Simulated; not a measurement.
# YTiGe: geometry relaxation (part 1 of 2)

System: YTiGe (6 atoms in the cell).
Method: DFT PBEsol, scalar-relativistic, plane waves, PAW, no spin polarisation.

The structure derives from an entry of the Crystallography Open Database. It belongs to a series of runs on one base structure; here: the database's cell, atoms relaxed.

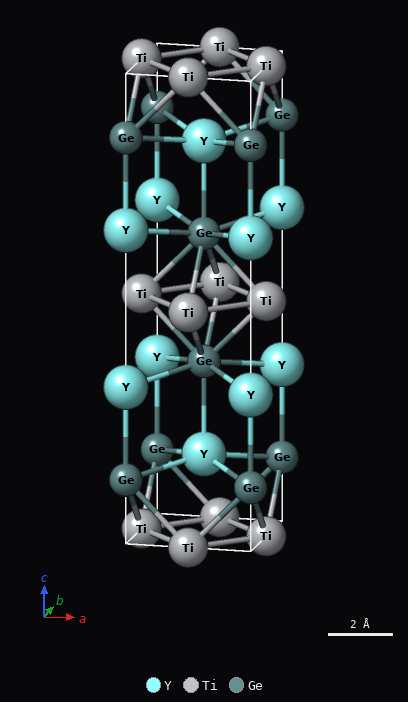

*The input geometry (ball-and-stick view of the cell 2 times as large as that of the calculation, set on its symmetry axes, seen slightly off an axis). An atom can appear more than once, as a periodic image.*

### The input
```yaml
crystal:
  lattice:
    - [-2.0245, 2.0245, 7.629]
    - [2.0245, -2.0245, 7.629]
    - [2.0245, 2.0245, -7.629]
  atoms:
    - { symbol: "Y", position: [0.333, 0.333, 0.0] }
    - { symbol: "Y", position: [0.667, 0.667, 0.0] }
    - { symbol: Ti, position: [0.5, 0.0, 0.5] }
    - { symbol: Ti, position: [0.0, 0.5, 0.5] }
    - { symbol: Ge, position: [0.136, 0.136, 0.0] }
    - { symbol: Ge, position: [0.864, 0.864, 0.0] }
basis:
  ecutwfc: 420
kpoints:
  mp_grid: { grid: [12, 12, 12] }
hamiltonian:
  xc: pbesol
scf:
  occupations: { method: gaussian, width: 0.1 }
output:
  forces: true
  stress: true
  eigenvalues: true
relax:
  adjacent_minimum: "off"
  f_tol: 0.01
  max_steps: 40
```

Machine: 1 thread of Arm Neoverse V2, 24 GiB of memory available, shared host.

Launch command:
```bash
dft run input.yaml --threads 1 --pin off --max-ram 2560MiB --backend cpu --events-out ev --progress --plain --runs-dir out
```

### What the program printed
```
Warning: output.stress: scf.convergence.dr2_threshold = 1e-7 eV (the SCF's general default) is looser than the 6e-10 eV advised for a printed stress (1e-10 eV for each atom of the cell: 6). What an SCF threshold leaves in a stress goes as its square root, and in the free energy as the threshold itself, and one threshold admits the most on a small cell: of the crystals measured, under no hybrid functional and no lock of the moments, on runs that ended without the residual-converged pass, on stresses that held no estimate of that error, the worst erred by over 100 MPa in a component at 1e-7 eV an atom and by under 5 at 1e-10. Every solve of this run answers to scf.convergence.dr2_threshold, and the tensor of one is reported: a single SCF on the reported geometry and on this run's grids (its basis.xc_grid and basis.ecutrho_ratio typed), with scf.convergence.dr2_threshold at 6e-10 eV or tighter, prints it and tightens no other solve. Else set scf.convergence.dr2_threshold to 6e-10 eV or tighter. The threshold is an SCF's pass mark: one that does not reach it within its budget of iterations ends unconverged, or closes short of it on a stop that the run arms, and scf.convergence.dr2_threshold's page says what that costs each kind of run
basis.fft_grid_basis auto: the FFT boxes are laid along the combinations [[1, 0, 1], [0, 1, 1], [0, 0, 1]] of the cell's own vectors, 4.049, 4.049 and 8.149 Å long. The dense box has 30×30×60 points. Along the cell's own vectors, as sized, it would have 60×60×60, 4.00 times as many. Of the 16 symmetry operations that the crystal satisfies within crystal.symmetry.tolerance (time reversal apart; of a slab, those that keep its plane) the dense box along the cell's own vectors carries 16, and the one as laid loses 12 of those. basis.fft_grid_basis: typed keeps the cell's own vectors: state it where this run's energies or levels are differenced outside the engine with another run's, or held beside a run that keeps those vectors.
Engine: dft, aarch64-unknown-linux-gnu
Pseudopotentials: kind: paw
Pseudopotential: Y, paw, valence charge 11, recommended cutoff 420 eV (normal), Y.paw
Pseudopotential: Ti, paw, valence charge 12, recommended cutoff 420 eV (normal), Ti.paw
Pseudopotential: Ge, paw, valence charge 14, recommended cutoff 420 eV (normal), Ge.paw
Functional definition: PBEsol
  exchange = pbesol_x
  correlation = pbesol_c
Crystal: 6 atoms, lattice volume = 125.073 Å³
Basis set: ecut = 420 eV, 2477 PW (Γ), FFT grids on a1+a3, a2+a3, a3, exchange–correlation on 60×60×120 points (8 copies of the dense FFT grid, shifted against one another)
Bands: 45, of which v1, the nominal top of the filled ones, is band 37 counted from 1 (36 counted from 0)
Symmetry: 16 space group operations
Space group: I4/mmm (ITA 139), of the structure as read, at distance tolerance 5.0e-5 Å
k-points: 163 of 1728
Non-local potential: Y, projectors of the file, l = 0: 3, l = 1: 2, l = 2: 2, l = 3: 1
Non-local potential: Ti, projectors of the file, l = 0: 3, l = 1: 2, l = 2: 3, l = 3: 1
Non-local potential: Ge, projectors of the file, l = 0: 2, l = 1: 2, l = 2: 3, l = 3: 1
PAW form: soft (Blöchl's): semilocal exchange-correlation on the pseudo side does not see the compensation charge
PAW frozen core: Y, regenerated for the run's functional, and the local potential with it (the file was generated under x = pbe(κ = 0.804, μ = 0.2195149727645171), c = pbe(β = 0.06672455060314922))
PAW frozen core: Ti, regenerated for the run's functional, and the local potential with it (the file was generated under x = pbe(κ = 0.804, μ = 0.2195149727645171), c = pbe(β = 0.06672455060314922))
PAW frozen core: Ge, regenerated for the run's functional, and the local potential with it (the file was generated under x = pbe(κ = 0.804, μ = 0.2195149727645171), c = pbe(β = 0.06672455060314922))
PAW one-centre angular grid: Y, 590 points (default); XC on 64 Gauss nodes
PAW one-centre angular grid: Ti, 590 points (default); XC on 64 Gauss nodes
PAW one-centre angular grid: Ge, 590 points (default); XC on 64 Gauss nodes
Initial density: superposition of atomic densities (neutral atoms: chi_scale 0, normalization atom), corrected by the library's trained network
Initial wavefunctions: pseudopotential atomic-orbital guess
Functional: x = pbesol(κ = 0.804, μ = 0.12345679012345678), c = pbesol(β = 0.046)
SCF iter   1: F=—  HF=-21048.955832 eV  |F-HF|=—  |Δ(HF+E_count)|=         —  Δρ=6.19e-3  dr2=8.32e-2  ethr=1.77e-3  ⟨swp⟩=5.7  Hψ=29551  notcnv=0
preconditioner: auto → Kerker (q_TF=auto, 2.500 Å⁻¹)  [metal: Δε(μ)=0.002 eV  Ē_g=16.233 eV  σ=0.100 eV  W_gap=0.01  n_scr=34 (ndim 8)  ℏωp=24.4 eV  f_vac=0.000  D(μ)=10.34/eV (n_scr^D=120)]
SCF iter   2: F=—  HF=-21048.948866 eV  |F-HF|=—  |Δ(HF+E_count)|=   6.97e-3  Δρ=3.03e-3  dr2=1.77e-2  ethr=1.12e-4  ⟨swp⟩=1.5  Hψ=8886  notcnv=0  defer=73
SCF iter   3: F=—  HF=-21048.947347 eV  |F-HF|=—  |Δ(HF+E_count)|=   1.52e-3  Δρ=7.51e-4  dr2=5.73e-4  ethr=2.39e-5  ⟨swp⟩=2.3  Hψ=9728  notcnv=0  defer=73
SCF iter   4: F=—  HF=-21048.947070 eV  |F-HF|=—  |Δ(HF+E_count)|=   2.77e-4  Δρ=3.38e-4  dr2=1.61e-4  ethr=7.75e-7  ⟨swp⟩=2.0  Hψ=11063  notcnv=0  defer=75
SCF iter   5: F=—  HF=-21048.947054 eV  |F-HF|=—  |Δ(HF+E_count)|=   1.55e-5  Δρ=1.19e-4  dr2=1.69e-5  ethr=2.18e-7  ⟨swp⟩=2.1  Hψ=11554  notcnv=0  defer=79
SCF iter   6: F=-21048.947051 eV  HF=-21048.947052 eV  |F-HF|=3.29e-7  |Δ(HF+E_count)|=   2.34e-6  Δρ=2.35e-5  dr2=8.12e-7  ethr=3.38e-9  ⟨swp⟩=8.9  Hψ=27414  notcnv=0
SCF 1 converged in 6 iterations: F = -21048.947051 eV  dr2 = 8.12e-7
  greatest PAW one-centre occupation: 0.999 electrons in one spin orbital (limit 2), on the Ti atom at site 3 (counted from 0), in its partial waves of l = 0
relax step   1: F+E_penalty+E_count = -21048.94705143 eV  Δ(F+E_penalty+E_count) = +0.000e0 eV  max|allowed force component| = 1.270e0 eV/Å  Δτ_max = 0.0000 Å  (6 SCF iters, dr2 threshold 2.50e-6 eV, accepted)
Initial density: handed on by an earlier stage of this run
Initial wavefunctions: those handed on with the density
iter 1 solved again at ethr=2.36e-3 eV; its pass at ethr=3.10e-3 eV (dr2=1.75e0 eV) is discarded
SCF iter   1: F=—  HF=-21049.394071 eV  |F-HF|=—  |Δ(HF+E_count)|=         —  Δρ=1.72e-2  dr2=1.77e0  ethr=2.36e-3  ⟨swp⟩=1.0  Hψ=26470  notcnv=0  defer=66
preconditioner: auto → Kerker (q_TF=auto, 2.500 Å⁻¹)  [metal: Δε(μ)=0.002 eV  Ē_g=16.330 eV  σ=0.100 eV  W_gap=0.01  n_scr=34 (ndim 8)  ℏωp=24.4 eV  f_vac=0.000  D(μ)=10.72/eV (n_scr^D=120)]
SCF iter   2: F=—  HF=-21049.311388 eV  |F-HF|=—  |Δ(HF+E_count)|=   8.27e-2  Δρ=8.24e-3  dr2=3.28e-1  ethr=2.36e-3  ⟨swp⟩=1.0  Hψ=7122  notcnv=0  defer=66
SCF iter   3: F=—  HF=-21049.287296 eV  |F-HF|=—  |Δ(HF+E_count)|=   2.41e-2  Δρ=1.59e-3  dr2=4.87e-3  ethr=4.44e-4  ⟨swp⟩=1.6  Hψ=7411  notcnv=0  defer=136
SCF iter   4: F=—  HF=-21049.287281 eV  |F-HF|=—  |Δ(HF+E_count)|=   1.50e-5  Δρ=4.44e-4  dr2=2.59e-4  ethr=6.59e-6  ⟨swp⟩=2.0  Hψ=9176  notcnv=0  defer=198
SCF iter   5: F=—  HF=-21049.287235 eV  |F-HF|=—  |Δ(HF+E_count)|=   4.64e-5  Δρ=1.50e-4  dr2=3.78e-5  ethr=3.50e-7  ⟨swp⟩=2.0  Hψ=11520  notcnv=0  defer=199
SCF iter   6: F=-21049.287216 eV  HF=-21049.287224 eV  |F-HF|=8.09e-6  |Δ(HF+E_count)|=   1.04e-5  Δρ=5.94e-5  dr2=4.55e-6  ethr=5.11e-8  ⟨swp⟩=9.4  Hψ=27140  notcnv=0
SCF 2 converged in 6 iterations: F = -21049.287216 eV  dr2 = 4.55e-6
relax step   2: F+E_penalty+E_count = -21049.28721604 eV  Δ(F+E_penalty+E_count) = -3.402e-1 eV  max|allowed force component| = 1.400e-1 eV/Å  Δτ_max = 0.1957 Å  (6 SCF iters, dr2 threshold 1.00e-4 eV, accepted)
SCF iter   1: F=—  HF=-21049.298647 eV  |F-HF|=—  |Δ(HF+E_count)|=         —  Δρ=4.55e-3  dr2=1.78e-1  ethr=4.73e-4  ⟨swp⟩=2.0  Hψ=12022  notcnv=0  defer=216
preconditioner: auto → Kerker (q_TF=auto, 2.500 Å⁻¹)  [metal: Δε(μ)=0.005 eV  Ē_g=16.254 eV  σ=0.100 eV  W_gap=0.03  n_scr=34 (ndim 8)  ℏωp=24.4 eV  f_vac=0.000  D(μ)=10.02/eV (n_scr^D=120)]
SCF iter   2: F=—  HF=-21049.291864 eV  |F-HF|=—  |Δ(HF+E_count)|=   6.78e-3  Δρ=1.70e-3  dr2=2.85e-2  ethr=2.41e-4  ⟨swp⟩=1.0  Hψ=8644  notcnv=0  defer=212
SCF iter   3: F=—  HF=-21049.290391 eV  |F-HF|=—  |Δ(HF+E_count)|=   1.47e-3  Δρ=4.70e-4  dr2=2.42e-4  ethr=3.84e-5  ⟨swp⟩=1.2  Hψ=7158  notcnv=0  defer=212
SCF iter   4: F=—  HF=-21049.290416 eV  |F-HF|=—  |Δ(HF+E_count)|=   2.55e-5  Δρ=1.16e-4  dr2=1.65e-5  ethr=3.27e-7  ⟨swp⟩=2.0  Hψ=11598  notcnv=0  defer=212
SCF iter   5: F=—  HF=-21049.290405 eV  |F-HF|=—  |Δ(HF+E_count)|=   1.12e-5  Δρ=4.54e-5  dr2=2.51e-6  ethr=2.22e-8  ⟨swp⟩=2.0  Hψ=11266  notcnv=0  defer=212
SCF iter   6: F=-21049.290404 eV  HF=-21049.290404 eV  |F-HF|=5.96e-8  |Δ(HF+E_count)|=   8.44e-7  Δρ=1.58e-5  dr2=3.00e-7  ethr=1.66e-9  ⟨swp⟩=9.3  Hψ=28274  notcnv=0
SCF 3 converged in 6 iterations: F = -21049.290404 eV  dr2 = 3.00e-7
relax step   3: F+E_penalty+E_count = -21049.29040427 eV  Δ(F+E_penalty+E_count) = -3.188e-3 eV  max|allowed force component| = 4.838e-2 eV/Å  Δτ_max = 0.0245 Å  (6 SCF iters, dr2 threshold 1.23e-6 eV, accepted)
SCF iter   1: F=—  HF=-21049.291909 eV  |F-HF|=—  |Δ(HF+E_count)|=         —  Δρ=1.62e-3  dr2=2.33e-2  ethr=2.06e-4  ⟨swp⟩=1.6  Hψ=10169  notcnv=0  defer=85
preconditioner: auto → Kerker (q_TF=auto, 2.500 Å⁻¹)  [metal: Δε(μ)=0.001 eV  Ē_g=16.277 eV  σ=0.100 eV  W_gap=0.01  n_scr=34 (ndim 8)  ℏωp=24.4 eV  f_vac=0.000  D(μ)=10.83/eV (n_scr^D=128)]
SCF iter   2: F=—  HF=-21049.291091 eV  |F-HF|=—  |Δ(HF+E_count)|=   8.19e-4  Δρ=6.01e-4  dr2=3.74e-3  ethr=3.15e-5  ⟨swp⟩=1.0  Hψ=8639  notcnv=0  defer=84
SCF iter   3: F=—  HF=-21049.290908 eV  |F-HF|=—  |Δ(HF+E_count)|=   1.83e-4  Δρ=1.48e-4  dr2=2.48e-5  ethr=5.05e-6  ⟨swp⟩=1.2  Hψ=7148  notcnv=0  defer=84
SCF iter   4: F=—  HF=-21049.290937 eV  |F-HF|=—  |Δ(HF+E_count)|=   2.94e-5  Δρ=3.12e-5  dr2=2.05e-6  ethr=3.35e-8  ⟨swp⟩=2.6  Hψ=11527  notcnv=0  defer=84
SCF iter   5: F=—  HF=-21049.290937 eV  |F-HF|=—  |Δ(HF+E_count)|=   2.43e-7  Δρ=1.32e-5  dr2=1.61e-7  ethr=2.77e-9  ⟨swp⟩=2.0  Hψ=11165  notcnv=0  defer=84
SCF iter   6: F=-21049.290937 eV  HF=-21049.290937 eV  |F-HF|=2.12e-8  |Δ(HF+E_count)|=   1.58e-7  Δρ=5.34e-6  dr2=3.73e-8  ethr=1.98e-10  ⟨swp⟩=8.2  Hψ=25050  notcnv=0
SCF 4 converged in 6 iterations: F = -21049.290937 eV  dr2 = 3.73e-8
relax step   4: F+E_penalty+E_count = -21049.29093673 eV  Δ(F+E_penalty+E_count) = -5.325e-4 eV  max|allowed force component| = 2.621e-3 eV/Å  Δτ_max = 0.0074 Å  (6 SCF iters, dr2 threshold 1.46e-7 eV, accepted)
iter 1 solved again at ethr=4.99e-11 eV; its pass at ethr=3.10e-3 eV (dr2=3.69e-8 eV) is discarded
SCF iter   1: F=—  HF=-21049.290905 eV  |F-HF|=—  |Δ(HF+E_count)|=         —  Δρ=5.33e-6  dr2=3.69e-8  ethr=4.99e-11  ⟨swp⟩=1.0  Hψ=18583  notcnv=0
preconditioner: auto → Kerker (q_TF=auto, 2.500 Å⁻¹)  [metal: Δε(μ)=0.000 eV  Ē_g=16.274 eV  σ=0.100 eV  W_gap=0.00  n_scr=34 (ndim 8)  ℏωp=24.4 eV  f_vac=0.000  D(μ)=10.70/eV (n_scr^D=120)]
iter 2 did not close the SCF: its close was put off for the readings that it lacked (scf_convergence_deferred on its scf_iter line)
SCF iter   2: F=-21049.290937 eV  HF=-21049.290937 eV  |F-HF|=2.91e-9  |Δ(HF+E_count)|=   3.14e-5  Δρ=3.12e-6  dr2=1.23e-8  ethr=4.98e-11  ⟨swp⟩=2.0  Hψ=8743  notcnv=0
iter 3 did not close the SCF: its close was put off for the readings that it lacked (scf_convergence_deferred on its scf_iter line)
SCF iter   3: F=-21049.290937 eV  HF=-21049.290937 eV  |F-HF|=9.86e-10  |Δ(HF+E_count)|=  2.36e-10  Δρ=1.25e-6  dr2=2.25e-9  ethr=1.67e-11  ⟨swp⟩=2.0  Hψ=11491  notcnv=0
iter 4 did not close the SCF: its close was put off for the readings that it lacked (scf_convergence_deferred on its scf_iter line)
SCF iter   4: F=-21049.290937 eV  HF=-21049.290937 eV  |F-HF|=8.37e-11  |Δ(HF+E_count)|=  3.31e-10  Δρ=3.51e-7  dr2=2.32e-10  ethr=3.04e-12  ⟨swp⟩=2.0  Hψ=10990  notcnv=0
iter 5 did not close the SCF: its close was put off for the readings that it lacked (scf_convergence_deferred on its scf_iter line)
SCF iter   5: F=-21049.290937 eV  HF=-21049.290937 eV  |F-HF|=3.64e-12  |Δ(HF+E_count)|=  1.09e-11  Δρ=6.24e-8  dr2=5.35e-12  ethr=1.00e-12  ⟨swp⟩=1.0  Hψ=7113  notcnv=0
SCF iter   6: F=-21049.290937 eV  HF=-21049.290937 eV  |F-HF|=0.00e0  |Δ(HF+E_count)|=  3.64e-12  Δρ=2.42e-8  dr2=1.10e-12  ethr=1.00e-12  ⟨swp⟩=1.0  Hψ=15100  notcnv=0
SCF 5 converged in 6 iterations: F = -21049.290937 eV  dr2 = 1.10e-12
relax step   5: F+E_penalty+E_count = -21049.29093675 eV  Δ(F+E_penalty+E_count) = -1.846e-8 eV  max|allowed force component| = 2.625e-3 eV/Å  Δτ_max = 0.0000 Å  (6 SCF iters, accepted)
```

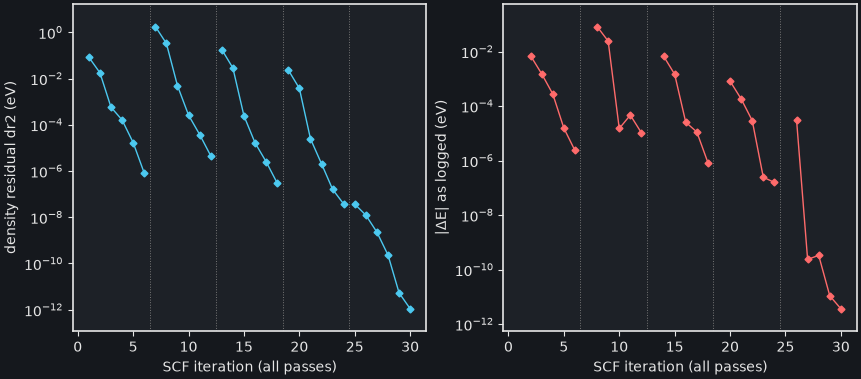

*Convergence of the self-consistent field: density residual dr2 and size of the energy change against the SCF iteration. The dotted lines part the SCF passes of the relaxation: geometry steps, rejected trials and re-solves on a re-selected basis.*

The 5 passes take 6 iterations each, 30 in all.

Timing: the PBEsol relaxation behind this (6 atoms in its input) needed 3.7 min of wall time on one thread of Arm Neoverse V2. The machine was shared, so the time is rough. The program was a development build.
